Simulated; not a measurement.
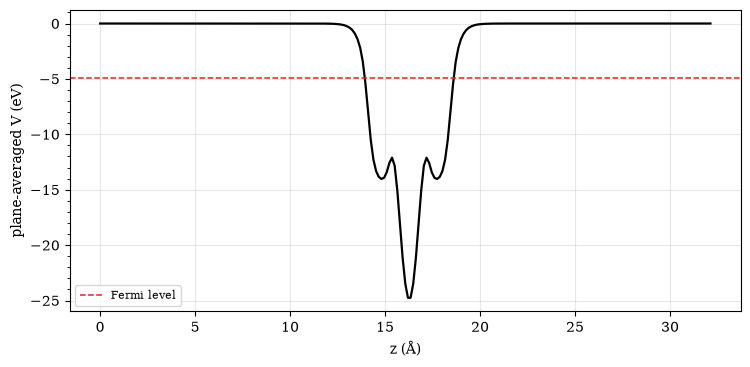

MoS2 (slab). Plane average of the electrostatic potential (local pseudopotential plus Hartree) felt by an electron across the slab.

Changed on purpose from its base cell (equal strain along x and y -0.008, atoms relaxed); computed without spin polarisation.

Method: DFT PBE+D3(BJ), scalar-relativistic, plane waves, PAW.

In a PAW calculation such maps are meaningful between the atoms, not at the nuclei.

The calculation's input:

```
crystal:
  lattice:
    - [3.1290021559, 0.0, 0.0]
    - [-1.564501078, 2.7097953555, 0.0]
    - [0.0, 0.0, 32.2630185773]
  atoms:
    - { symbol: S, position: [0.3333333333, 0.6666666667, 0.4514239523] }
    - { symbol: Mo, position: [0.6666666667, 0.3333333333, 0.5] }
    - { symbol: S, position: [0.3333333333, 0.6666666667, 0.5485760477] }
  periodic: [true, true, false]
basis:
  ecutwfc: 420
kpoints:
  mp_grid: { grid: [12, 12, 1] }
hamiltonian:
  xc: pbe
  dispersion: d3bj
scf:
  occupations: { method: gaussian, width: 0.02 }
output:
  forces: true
  stress: true
  eigenvalues: true
  write_density: true
  write_potential: true
  elf: true
  volumetric_format: npy
relax:
  adjacent_minimum: "off"
  f_tol: 0.003
  max_steps: 40
```

Launched as:

```sh
dft run input.yaml --threads 1 --pin off --max-ram 2560MiB --backend cpu --events-out ev --progress --plain --runs-dir out
```

The fields are those of the relaxed geometry.

Q: How far above the Fermi level of the calculation is the vacuum level?

A: 4.9 eV. The slab has a gap, so the Fermi level lies inside it and this isn't a work function in the metallic sense.

Q: What are the slab's thickness and the vacuum gap?

A: The outermost nuclei are 3.2 Å apart, in 3 atomic planes; the vacuum between periodic images is 29.1 Å wide.

Timing: the PBE+D3(BJ) relaxation behind this (3 atoms in its input) took 35 s on one thread of Intel Xeon Platinum 8375C (Ice Lake). The host was shared, so the time is rough. The program was a development build.
